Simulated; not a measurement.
# Relaxation around Nb on the Ge site in Ge₃N₄

Nb on the Ge site in Ge₃N₄, a crystal with space group P6₃/m: charge state −1, in a supercell of 56 atoms whose total spin moment was set to 2 μB. The atoms were relaxed with PBEsol.

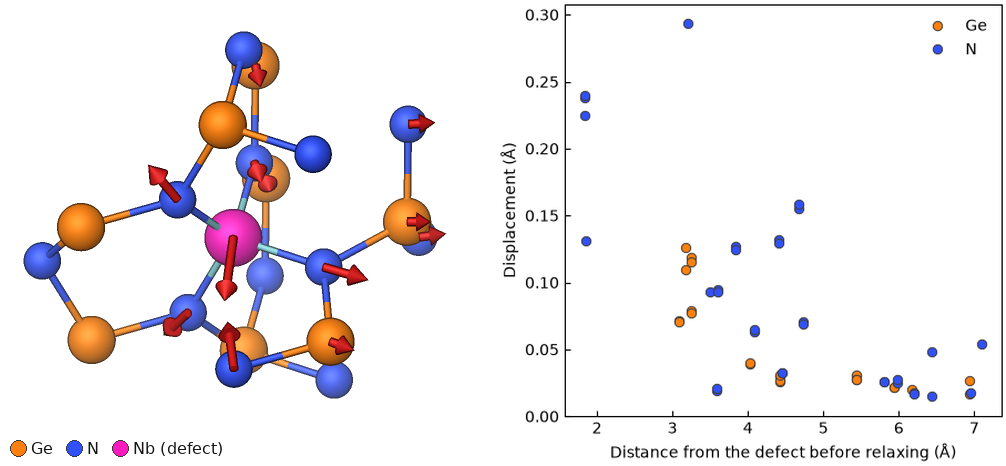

Left: the surroundings of the defect before relaxing, with arrows 4 times as long as the displacements. Right: how far each other atom moves.

The nearest neighbours of the Nb atom are four N. Their distance from it grows from 1.84 to 2.03 Å on average. They don't all do so alike: afterwards they lie between 1.96 and 2.12 Å away. Nb itself leaves the site's centre by 0.39 Å. The largest displacement of another atom is 0.29 Å; beyond 4.0 Å, half the shortest distance between a defect and its periodic image, no atom moves by more than 0.16 Å.

Cost of the run (relaxation of atoms, PBEsol, spin-polarised, NbGe23N32, 56 atoms, charge -1, k-mesh 1×1×1, cutoff 420 eV): 3.3 min of wall time on 4 threads of Arm Neoverse V1, shared host.
